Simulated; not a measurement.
# Cu2O (Cuprite): what the settings do to the optical spectrum, part 2 of 2

How far do the settings move the optical read-outs of Cu2O (Cuprite)? The cell comes from an older database entry, whose edges can differ from later determinations, mostly by under a per cent.

unnamed code; DFT, PBE, plane-wave PAW, default files, scalar-relativistic, independent-particle optical response without local fields.

So far, electronic dielectric constant ε∞, mean over x, y and z (by symmetry where fewer were run): step 2 (spectrum, PBE, no local fields) 9.57; step 6 (static response with local fields, r2SCAN) 8.22.

The database entry behind the starting cell differs from later determinations by our own check (0.1 to 0.3 % short, probably kX units), so it need not match the best structure at ambient conditions.

### Step 7. Hybrid HSE06

With a share of exact exchange the empty bands move up; the electron-hole attraction is still left out at this level.

This step: DFT, HSE06, plane-wave PAW, default files, scalar-relativistic, independent-particle optical response without local fields (unnamed code).

Contents of input.yaml:

```yaml
crystal:
  lattice:
    - [4.26, 0.0, 0.0]
    - [0.0, 4.26, 0.0]
    - [0.0, 0.0, 4.26]
  atoms:
    - { symbol: Cu, position: [0.75, 0.25, 0.75] }
    - { symbol: Cu, position: [0.75, 0.75, 0.25] }
    - { symbol: Cu, position: [0.25, 0.75, 0.75] }
    - { symbol: Cu, position: [0.25, 0.25, 0.25] }
    - { symbol: O, position: [0.5, 0.5, 0.5] }
    - { symbol: O, position: [0.0, 0.0, 0.0] }
kpoints:
  mp_grid: { grid: [4, 4, 4] }
scf:
  occupations: { method: fixed }
  n_extra_bands: 20
hamiltonian:
  xc: hse06
  pseudopotentials: { kind: paw }
output:
  optics:
    e_range: [0, 15]
    de: 0.05
    sigma: 0.2
    nscf_kmesh: { grid: [6, 6, 6] }
    bands: scf
```

Run with:

```
$ dft run input.yaml --threads 4 --pin off --max-ram 8192MiB --backend cpu --events-out ev --progress --plain --runs-dir out
```

Numbers of over 12 decimals in the logs are rounded to 6 here.

Output:

```text
scf.n_extra_bands = 20 over 44 filled bands (N_el = 88.0): the run solves 64 bands
Engine: dft, aarch64-unknown-linux-gnu
Pseudopotentials: kind: paw
Pseudopotential: Cu, paw, valence charge 19, recommended cutoff 420 eV (normal), Cu.paw
Pseudopotential: O, paw, valence charge 6, recommended cutoff 420 eV (normal), O.paw
Functional definition: HSE06
  parameter a = 0.25
  parameter omega = 0.11/bohr
  exchange = pbe_x - a*pbe_x_sr(omega) + a*exact_x_sr(omega)
  correlation = pbe_c
davidson cushion auto → on  (no smearing: the cushion is to keep the highest requested band from converging to the state above it; pin scf.eigensolver.cushion to override)
Crystal: 6 atoms, lattice volume = 77.309 Å³
Basis set: ecut = 420 eV, 1503 PW (Γ)
Bands: 64, of which v1, the nominal top of the filled ones, is band 44 counted from 1 (43 counted from 0)
Symmetry: 48 space group operations
Space group: Pn-3m (ITA 224), of the structure as read, at distance tolerance 4.3e-5 Å
k-points: 10 of 64
Non-local potential: Cu, projectors of the file, l = 0: 3, l = 1: 2, l = 2: 3, l = 3: 1
Non-local potential: O, projectors of the file, l = 0: 2, l = 1: 2, l = 2: 1
PAW form: soft (Blöchl's): semilocal exchange-correlation on the pseudo side does not see the compensation charge
PAW frozen core: Cu, regenerated for the run's functional, and the local potential with it (the file was generated under x = pbe(κ = 0.804, μ = 0.219515), c = pbe(β = 0.066725))
PAW frozen core: O, regenerated for the run's functional, and the local potential with it (the file was generated under x = pbe(κ = 0.804, μ = 0.219515), c = pbe(β = 0.066725))
PAW one-centre angular grid: Cu, 590 points (default); XC on 64 Gauss nodes
PAW one-centre angular grid: O, 110 points (default); XC on 96 Gauss nodes
Initial density: superposition of atomic densities (neutral atoms: chi_scale 0, normalization atom), corrected by the library's trained network
Initial wavefunctions: pseudopotential atomic-orbital guess
Functional: x = pbe(κ = 0.804, μ = 0.219515), c = pbe(β = 0.066725), warm-up for x = pbe(κ = 0.804, μ = 0.219515) + 0.25 (exact − pbe) at short range (hse, ω = 0.207870 Å⁻¹), c = pbe(β = 0.066725); HSE06 as pw.x's `hse` composes it (authors' and Libxc's form: `xc: wpbeh`)
SCF iter   1: F=—  HF=-27632.966912 eV  |F-HF|=—  |Δ(HF+E_count)|=         —  Δρ=1.89e-3  dr2=1.35e-3  ethr=1.77e-3  ⟨swp⟩=8.6  Hψ=3121  notcnv=0
preconditioner: auto → none  [insulator: Δε(μ)=0.535 eV  Ē_g=15.133 eV  n_scr=26 (ndim 8)  ℏωp=31.6 eV  f_vac=0.023]
SCF iter   2: F=—  HF=-27632.968197 eV  |F-HF|=—  |Δ(HF+E_count)|=   1.29e-3  Δρ=2.00e-3  dr2=1.79e-3  ethr=1.54e-6  ⟨swp⟩=4.1  Hψ=2195  notcnv=0
SCF iter   3: F=—  HF=-27632.967899 eV  |F-HF|=—  |Δ(HF+E_count)|=   2.98e-4  Δρ=7.35e-4  dr2=1.88e-4  ethr=1.54e-6  ⟨swp⟩=3.0  Hψ=1623  notcnv=0
[...]
hybrid outer 1: dexx = +6.379e-2 eV, tail = 3.11e-4 eV
Exchange kernel: α = 0.2500, screened, ω = 0.2079 Å⁻¹, Wigner–Seitz truncation, v(0) = 1039.5680 eV·Å³, q-mesh 4×4×4, nearest image of the exchange supercell L = 17.04 Å, pair-density grid 24×24×24, without the augmentation charges, whose exchange is taken in its separable form by FFT convolution over the k-point mesh (sized by the pseudopotential files, 30×30×30 at the most), smooth part of the exact exchange by density-matrix convolution
Frozen-core exchange: fock
[...]
preconditioner: auto → none  [insulator: Δε(μ)=2.004 eV  Ē_g=17.632 eV  n_scr=26 (ndim 8)  ℏωp=31.6 eV  f_vac=0.028]
[...]
SCF iter   4: F=—  HF=-27629.011459 eV  |F-HF|=—  |Δ(HF+E_count)|=   7.97e-9  Δρ=3.60e-6  dr2=9.49e-9  ethr=3.45e-11  ⟨swp⟩=3.0  Hψ=1500  notcnv=0
SCF iter   5: F=—  HF=-27629.011459 eV  |F-HF|=—  |Δ(HF+E_count)|=   1.36e-9  Δρ=2.77e-7  dr2=3.69e-9  ethr=6.59e-12  ⟨swp⟩=2.7  Hψ=1419  notcnv=0
SCF iter   6: F=—  HF=-27629.011459 eV  |F-HF|=—  |Δ(HF+E_count)|=   2.21e-8  Δρ=2.86e-6  dr2=3.57e-9  ethr=4.45e-12 (applied; sched 1.00e-12)  ⟨swp⟩=4.6  Hψ=1768  notcnv=0
SCF iter   7: F=-27629.011459 eV  HF=-27629.011459 eV  |F-HF|=1.09e-11  |Δ(HF+E_count)|=  8.33e-10  Δρ=1.05e-7  dr2=1.50e-10  ethr=3.57e-12 (applied; sched 1.00e-12)  ⟨swp⟩=3.0  Hψ=1469  notcnv=0
SCF 3 stopped early in 7 iterations: F = -27629.011459 eV  dr2 = 1.50e-10
  greatest PAW one-centre occupation: 1.000 electrons in one spin orbital (limit 2), on the Cu atom at site 1 (counted from 0), in its partial waves of l = 1
hybrid outer 2: dexx = +2.739e-6 eV, tail = 1.86e-7 eV, Δε = 7.50e-3 eV (about 2.74e-4 eV left of the loop's levels)
Exchange kernel: α = 0.2500, screened, ω = 0.2079 Å⁻¹, Wigner–Seitz truncation, v(0) = 1039.5680 eV·Å³, q-mesh 4×4×4, nearest image of the exchange supercell L = 17.04 Å, pair-density grid 24×24×24, without the augmentation charges, whose exchange is taken in its separable form by FFT convolution over the k-point mesh (sized by the pseudopotential files, 30×30×30 at the most), smooth part of the exact exchange by density-matrix convolution
Frozen-core exchange: fock
SCF iter   1: F=—  HF=-27629.011459 eV  |F-HF|=—  |Δ(HF+E_count)|=         —  Δρ=4.70e-6  dr2=1.47e-8  ethr=1.06e-9  ⟨swp⟩=3.0  Hψ=1434  notcnv=0
preconditioner: auto → none  [insulator: Δε(μ)=2.005 eV  Ē_g=17.633 eV  n_scr=26 (ndim 8)  ℏωp=31.6 eV  f_vac=0.028]
iter 2 solved again at ethr=1.00e-12 eV; its pass at ethr=1.26e-11 eV (dr2=8.69e-11 eV) is discarded
SCF iter   2: F=—  HF=-27629.011459 eV  |F-HF|=—  |Δ(HF+E_count)|=   1.95e-9  Δρ=6.13e-7  dr2=4.75e-10  ethr=3.36e-12 (applied; sched 1.00e-12)  ⟨swp⟩=2.0  Hψ=3150  notcnv=0
SCF iter   3: F=—  HF=-27629.011459 eV  |F-HF|=—  |Δ(HF+E_count)|=   2.26e-9  Δρ=4.31e-7  dr2=8.46e-11  ethr=3.55e-12 (applied; sched 1.00e-12)  ⟨swp⟩=3.9  Hψ=1468  notcnv=0
SCF iter   4: F=—  HF=-27629.011459 eV  |F-HF|=—  |Δ(HF+E_count)|=  1.82e-11  Δρ=8.65e-8  dr2=1.20e-11  ethr=3.36e-12 (applied; sched 1.00e-12)  ⟨swp⟩=2.0  Hψ=1410  notcnv=0
SCF iter   5: F=-27629.011459 eV  HF=-27629.011459 eV  |F-HF|=1.09e-11  |Δ(HF+E_count)|=  5.09e-11  Δρ=7.05e-8  dr2=2.67e-12  ethr=3.43e-12 (applied; sched 1.00e-12)  ⟨swp⟩=3.1  Hψ=1428  notcnv=0
SCF 4 converged in 5 iterations: F = -27629.011459 eV  dr2 = 2.67e-12
hybrid outer 3: dexx = +3.033e-9 eV, tail = 6.08e-11 eV, Δε = 1.80e-4 eV (about 6.09e-6 eV left of the loop's levels)
NSCF: frozen V_eff on 20 k-points
```

The job ended after 42 min (4 threads of Arm Neoverse N1, shared host; peak memory 1.5 GiB).

The run was cut off at the time limit after its SCF cycle had converged; no result of it is taken.

### Step 8. The ladder

Missteps, static runs and runs along another axis are left out of this table.

Times are for 4 threads of Arm Neoverse N1, shared host. The runs compared:

| no. | run | least direct gap on the mesh (eV) | electronic dielectric constant ε∞, mean over x, y and z (by symmetry where fewer were run) | absorption onset, first axis (α over 10⁴ cm⁻¹, or the direct gap if that lies higher) (eV) | main peak of Im epsilon, first axis (eV) | time | memory (GiB) |
| --- | --- | --- | --- | --- | --- | --- | --- |
| 1 | spectrum | 0.5340 | 9.567 | 1.192 | 3.012 | 49 s | 1.1 |
| 2 | functional r2SCAN | 0.7710 | 8.328 | 1.457 | 3.271 | 67 s | 1.3 |
| 3 | functional LDA | 0.5375 | 9.598 | 1.184 | 3.022 | 49 s | 1.1 |
| 4 | functional PBEsol | 0.4982 | 9.869 | 1.125 | 2.977 | 49 s | 1.1 |

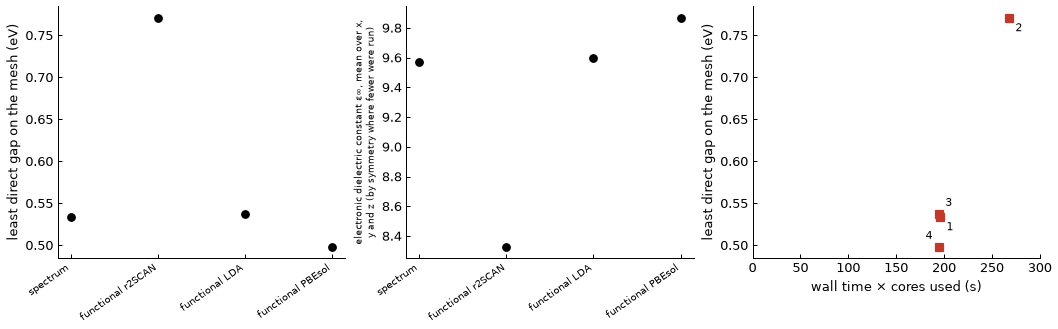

The series as plots; the last panel sets the first result against cost, with the runs numbered as in the table.

### Step 9. Summary of results

| Item | Value |
| --- | --- |
| electronic dielectric constant ε∞, mean over x, y and z (by symmetry where fewer were run) (independent particles) | 9.57 |
| absorption onset, first axis (α over 10⁴ cm⁻¹, or the direct gap if that lies higher) | 1.19 eV |
| main peak of Im epsilon, first axis | 3.01 eV |
| photocurrent from vertical transitions in a film 500 nm thick on a perfect mirror (two passes), AM1.5G, no front reflection, all carriers collected | 41.2 mA/cm² |
| electronic dielectric constant ε∞, mean over x, y and z (by symmetry where fewer were run) (static response with local fields, r2SCAN) | 8.22 |

In words: ε∞ moves most in “functional r2SCAN” (-13 %) and “functional PBEsol” (+3 %). It changes by under 1 % in “functional LDA”. The absorption coefficient passes 10⁴ cm⁻¹ only at 1.19 eV, 0.66 eV above the least direct gap: the lowest transitions are weak or forbidden for this polarisation, or few states take part. Across the runs of step 8 the least direct gap on the mesh runs from 0.498 eV (functional PBEsol) to 0.771 eV (functional r2SCAN). In the base spectrum excitons and phonon-assisted transitions are missing, and so are local fields; PBE gaps are as a rule too small, which pulls the onset down and ε∞ up. In the base run ε includes the program's bounded estimate of what the bands above those summed add. Besides steps told in other documents, this task had 1 step that ran out of time; those not told in a step above aren't shown.

[Logs are printed without paths, hosts, clocks, repeated set-up lines and the standing remarks that a program may print on its own settings, such as how far it seeks lower states.]

[Hosts, paths, dates, database ids (printed as entryN), source tags and the programs' standing remarks are cut or masked in the printed files.]
